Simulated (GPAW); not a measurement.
**Dielectric function and optical constants of MoS2**

Aim: the dielectric function of MoS2, and the optical constants that follow from it.

Calculated with GPAW 26.7.0; DFT, PBE, plane-wave PAW (GPAW data sets), scalar-relativistic, RPA, optical limit.

## (1) The starting structure

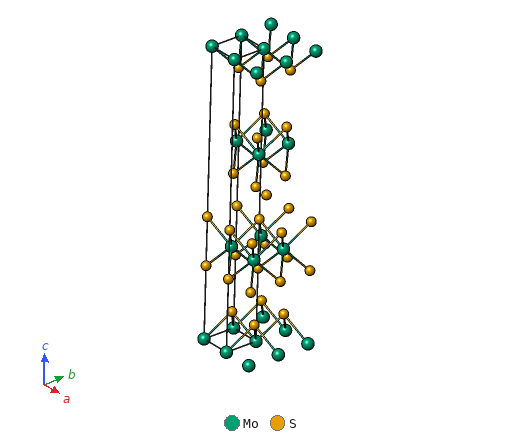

Start, viewed slightly off an axis; molybdenum teal, sulfur orange. 2×2×1 cells are drawn. This picture shows the conventional cell, with its axes. Bonds to atoms that aren't drawn are left out. Some periodic images of atoms are drawn too.

Structure file:

```cif
data_structure
_symmetry_space_group_name_H-M 'P 1'
_symmetry_Int_Tables_number 1
_cell_length_a 6.4149
_cell_length_b 6.4149
_cell_length_c 6.4149
_cell_angle_alpha 28.517
_cell_angle_beta 28.517
_cell_angle_gamma 28.517
_cell_volume 53.18
loop_
_atom_site_label
_atom_site_type_symbol
_atom_site_fract_x
_atom_site_fract_y
_atom_site_fract_z
_atom_site_occupancy
Mo1 Mo 0.00000 0.00000 0.00000 1
S2 S 0.41700 0.41700 0.41700 1
S3 S 0.25000 0.25000 0.25000 1
```

## (2) Dielectric function, RPA

Local fields let the induced charge screen the field inside the cell, which as a rule lowers ε, most along directions where the density is uneven.

The input, df.py:

```python
from gpaw.response.df import DielectricFunction

df = DielectricFunction('full.gpw', frequencies={'type': 'nonlinear', 'domega0': 0.03, 'omega2': 8},
                        ecut=50,
                        eta=0.15,
                        nbands=39,
                        txt='df.txt')
for direction in ['x', 'z']:
    df.get_dielectric_function(xc='RPA', direction=direction, filename=f'df_{direction}.csv')
```

Run with:

```bash
OMP_NUM_THREADS=1 python df.py
```

Numbers of over 12 decimals in the logs are rounded to 6 here.

Log:

```text
Using integrator: PointIntegrator
NonLinearFrequencyDescriptor(from 0.000 to 89.957 eV, 531 points)
Nonperiodic BCs:  [False False False]
Using integrator: PointIntegrator
NonLinearFrequencyDescriptor(from 0.000 to 89.957 eV, 531 points)
Nonperiodic BCs:  [False False False]

Calculating chi0 body with:
    Ground state adapter containing:
    Number of spins: 1
    Number of kpoints: 1331
    Number of irreducible kpoints: 146
    Number of completely occupied states: 13
    Number of partially occupied states: 13

    Linear response parametrization:
    q_c: [0.0, 0.0, 0.0]
    Number of frequency points: 531
    Planewave cutoff: 50.0
    Number of bands: 39
    Number of planewaves: 43
    Broadening (eta): 0.15

Integrating chi0 body.

Symmetries of q_c:
    Direct symmetries (Uq -> q): 6
    Indirect symmetries (TUq -> q): 6
In total 12 allowed symmetries.

146 groups of equivalent kpoints. 89.030804% reduction.

Integral kind: spectral function

Calculating chi0 optical extensions with:
    Ground state adapter containing:
    Number of spins: 1
    Number of kpoints: 1331
    Number of irreducible kpoints: 146
    Number of completely occupied states: 13
    Number of partially occupied states: 13

    Linear response parametrization:
    Number of frequency points: 531
    Planewave cutoff: 50.0
    Number of bands: 39
    Number of planewaves: 43
    Broadening (eta): 0.15
Integrating chi0 head and wings.

Symmetries of q_c:
    Direct symmetries (Uq -> q): 6
    Indirect symmetries (TUq -> q): 6
In total 12 allowed symmetries.

146 groups of equivalent kpoints. 89.030804% reduction.

Integral kind: spectral function wings
```

The job ended after 94 s (1 thread of Intel Xeon 6975P-C (Granite Rapids), shared host; peak memory 0.32 GiB).

Read-outs, printed or worked out from the files:

| Property | Result |
| --- | --- |
| electronic dielectric constant ε∞, mean over x, y and z (by symmetry where fewer were run) | 11.01 |
| main peak of Im epsilon, first axis | 2.936 eV |

Some rows of df_x.csv (energy; Re and Im without local fields; Re and Im with them):

```text
0.000000, 14.484746, 0.000000, 13.646607, -0.000000
0.429336, 14.725219, 0.175429, 13.863251, 0.157713
0.878195, 15.591569, 0.439780, 14.639061, 0.391352
1.347938, 17.715164, 1.120515, 16.510031, 0.970348
1.840057, 20.892996, 7.650108, 19.603638, 6.349968
2.356191, 25.049487, 12.130822, 23.373423, 9.199586
2.898142, 9.613829, 22.614246, 12.786962, 22.778557
3.467895, 3.937596, 14.270846, 3.172065, 15.362725
4.067647, 2.992091, 13.602211, 2.104430, 13.595348
4.699832, -0.284725, 12.943287, -1.113099, 12.070148
5.367152, -2.026447, 8.836528, -2.374763, 8.147946
6.072622, -1.541904, 7.353590, -1.230654, 6.722894
6.819608, -2.200873, 5.460510, -2.158662, 5.412207
7.611886, -1.444249, 3.802514, -1.498535, 3.647866
8.453705, -0.180474, 2.144725, -0.496960, 2.133342
9.349861, 1.863484, 3.202584, 1.173768, 2.847666
10.305790, 0.604573, 5.030951, 0.256862, 4.012559
11.327680, -0.780431, 4.798066, -0.532455, 3.858677
12.422601, -1.457664, 3.311927, -0.974000, 2.680144
13.598673, -1.350758, 2.729089, -0.780083, 2.158915
```

The Im ε has structure finer than the step of the table below, so its rows give means over 1 eV, whole bins alone (the curve runs from 0 to 14.0 eV). Peaks (eV: height): E ∥ x 2.9: 22.8; E ∥ z 2.5: 4.62, 10.2: 5.98.

Values under the direct gap are tails of Lorentzian lines. Im ε against photon energy; means over each step:

| photon energy (eV) | E ∥ x | E ∥ z |
| --- | --- | --- |
| 1 | 0.581 | 0.0928 |
| 2 | 6.02 | 1.12 |
| 3 | 19.3 | 3.59 |
| 4 | 13.4 | 2.70 |
| 5 | 10.2 | 2.79 |
| 6 | 7.02 | 2.72 |
| 7 | 4.92 | 2.65 |
| 8 | 2.92 | 3.04 |
| 9 | 2.40 | 4.29 |
| 10 | 3.65 | 5.61 |
| 11 | 3.67 | 5.42 |
| 12 | 3.00 | 5.13 |
| 13 | 2.23 | 3.51 |

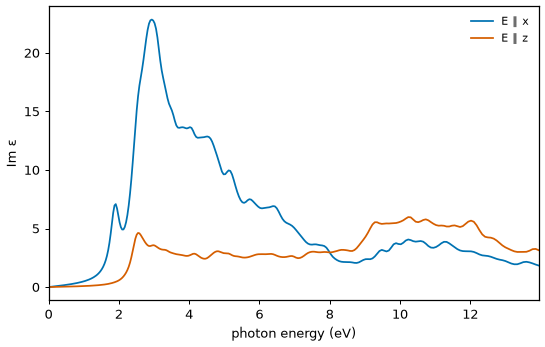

Im ε against photon energy.

Table of Re ε by photon energy:

| photon energy (eV) | E ∥ x | E ∥ z |
| --- | --- | --- |
| 0 | 13.6 | 5.74 |
| 1 | 15.0 | 5.99 |
| 2 | 17.1 | 7.38 |
| 3 | 9.19 | 5.11 |
| 4 | 2.61 | 4.50 |
| 5 | -1.19 | 4.02 |
| 6 | -1.36 | 3.98 |
| 7 | -2.32 | 3.81 |
| 8 | -1.74 | 4.03 |
| 9 | 0.579 | 5.10 |
| 10 | 0.745 | 2.97 |
| 11 | -0.0809 | 1.05 |
| 12 | -0.859 | 0.0136 |
| 13 | -1.04 | -1.10 |

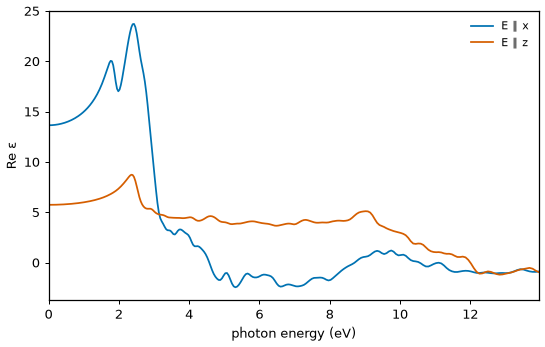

Re ε, plotted against photon energy.

The loss function −Im 1/ε at q → 0 has structure finer than the step of the table below, so its rows give means over 1 eV, whole bins alone (the curve runs from 0 to 14.0 eV). Peaks (eV: height): E ∥ x 8.7: 0.483, 13.3: 0.450; E ∥ z 13.6: 0.320.

Values under the direct gap are tails of Lorentzian lines. The loss function −Im 1/ε at q → 0 by energy loss; means over each step:

| energy loss (eV) | E ∥ x | E ∥ z |
| --- | --- | --- |
| 1 | 0.00235 | 0.00249 |
| 2 | 0.0130 | 0.0159 |
| 3 | 0.0403 | 0.0901 |
| 4 | 0.0723 | 0.102 |
| 5 | 0.0971 | 0.113 |
| 6 | 0.137 | 0.119 |
| 7 | 0.173 | 0.117 |
| 8 | 0.299 | 0.118 |
| 9 | 0.398 | 0.106 |
| 10 | 0.262 | 0.141 |
| 11 | 0.271 | 0.176 |
| 12 | 0.305 | 0.192 |
| 13 | 0.383 | 0.268 |

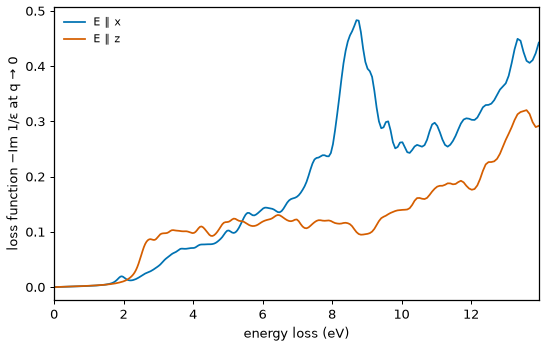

Loss function −Im 1/ε at q → 0 against energy loss.

Values under the direct gap are tails of Lorentzian lines. The Im ε, E ∥ x by photon energy; read off at these points:

| photon energy (eV) | without local fields | with local fields |
| --- | --- | --- |
| 0.0 | 0 | 0 |
| 1.0 | 0.549 | 0.486 |
| 1.9 | 8.21 | 7.05 |
| 2.0 | 6.70 | 5.87 |
| 2.8 | 22.9 | 21.6 |
| 3.0 | 21.3 | 22.6 |
| 4.0 | 13.6 | 13.6 |
| 5.0 | 10.4 | 9.63 |
| 6.0 | 7.50 | 6.80 |
| 7.0 | 5.11 | 5.02 |
| 8.0 | 2.93 | 2.96 |
| 9.0 | 2.51 | 2.36 |
| 10.0 | 4.49 | 3.66 |
| 10.2 | 5.03 | 4.02 |
| 11.0 | 4.36 | 3.40 |
| 12.0 | 3.89 | 3.05 |
| 13.0 | 2.63 | 2.22 |

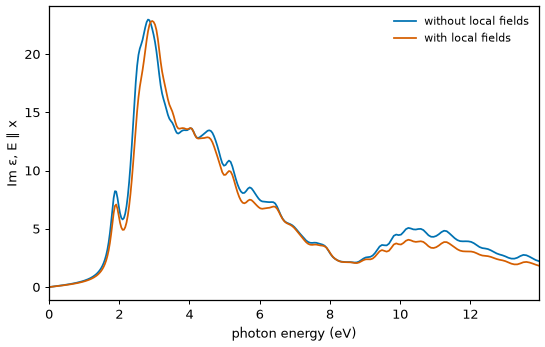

Im ε, E ∥ x, plotted against photon energy.

Refractive index n and extinction k against photon energy:

| photon energy (eV) | n, E ∥ x | k, E ∥ x | n, E ∥ z | k, E ∥ z |
| --- | --- | --- | --- | --- |
| 0 | 3.69 | 0 | 2.40 | 0 |
| 2 | 4.19 | 0.700 | 2.72 | 0.106 |
| 4 | 2.87 | 2.37 | 2.21 | 0.611 |
| 6 | 1.67 | 2.04 | 2.10 | 0.668 |
| 8 | 0.920 | 1.61 | 2.12 | 0.698 |
| 10 | 1.50 | 1.22 | 2.15 | 1.29 |
| 12 | 1.08 | 1.42 | 1.68 | 1.68 |

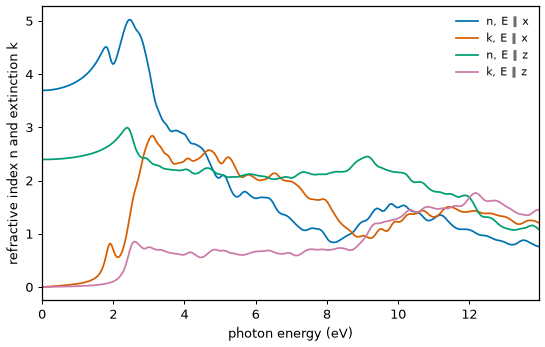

Refractive index n and extinction k against photon energy.

At chosen wavelengths:

| wavelength (nm) | n x | k x | R (%) x | 1/α x | n z | k z | R (%) z | 1/α z |
| --- | --- | --- | --- | --- | --- | --- | --- | --- |
| 1064 | 3.95 | 0.084 | 35.5 | 1.0 µm | 2.47 | 0.022 | 17.9 | 3.8 µm |
| 633 | 4.22 | 0.776 | 39.4 | 65 nm | 2.69 | 0.094 | 21.1 | 533 nm |
| 532 | 4.87 | 0.858 | 44.7 | 49 nm | 2.97 | 0.376 | 25.3 | 112 nm |
| 405 | 3.89 | 2.831 | 51.3 | 11 nm | 2.34 | 0.742 | 20.0 | 43 nm |
| 308 | 2.86 | 2.389 | 44.5 | 10 nm | 2.21 | 0.616 | 17.3 | 40 nm |
| 248 | 2.06 | 2.335 | 44.4 | 8.5 nm | 2.12 | 0.683 | 16.9 | 29 nm |
| 193 | 1.64 | 2.101 | 42.4 | 7.3 nm | 2.04 | 0.679 | 15.9 | 23 nm |

Below the direct gap, k and the depth come from the tails of the Lorentzian lines, not from transitions.

Rows near the edge hang on the gap, which this functional as a rule makes too small, and phonon-assisted absorption is left out.

## (3) What came out

| Property | Result |
| --- | --- |
| electronic dielectric constant ε∞, mean over x, y and z (by symmetry where fewer were run) (RPA) | 11.0 |
| main peak of Im epsilon, first axis | 2.94 eV |

What this shows: At this level (PBE, RPA) MoS2 has a mean ε∞ = 11.0 and n = 3.80 at 1550 nm (E ∥ x), and Im ε peaks at 2.9 eV (E ∥ x). Local fields change the static value along x from 14.48 to 13.65 (-6 %). Distinct maxima of Im ε, read by a parabola through the highest points, lie at 1.90 eV (7.1), 2.94 eV (23) and 10.24 eV (4.1) for E ∥ x. The static values by axis are 13.65 (x), 5.74 (z). Excitons and phonon-assisted transitions are missing; PBE gaps are as a rule too small, which pulls the onset down and ε∞ up. The sum runs over mesh points, so small or evenly spaced maxima can still be ripples of the mesh. In this version of GPAW the matrix elements of the optical limit are incomplete, which can lower ε − 1 by up to a tenth where first-row anions or d states rule, and shift it by more in d metals.

[Machine, clock and banner lines and Python warnings are left out of the logs.]

[Logs are printed without paths, hosts, clocks, repeated set-up lines and the standing remarks that a program may print on its own settings, such as how far it seeks lower states.]

[Hosts, paths, dates, database ids (printed as entryN), source tags and the programs' standing remarks are cut or masked in the printed files.]
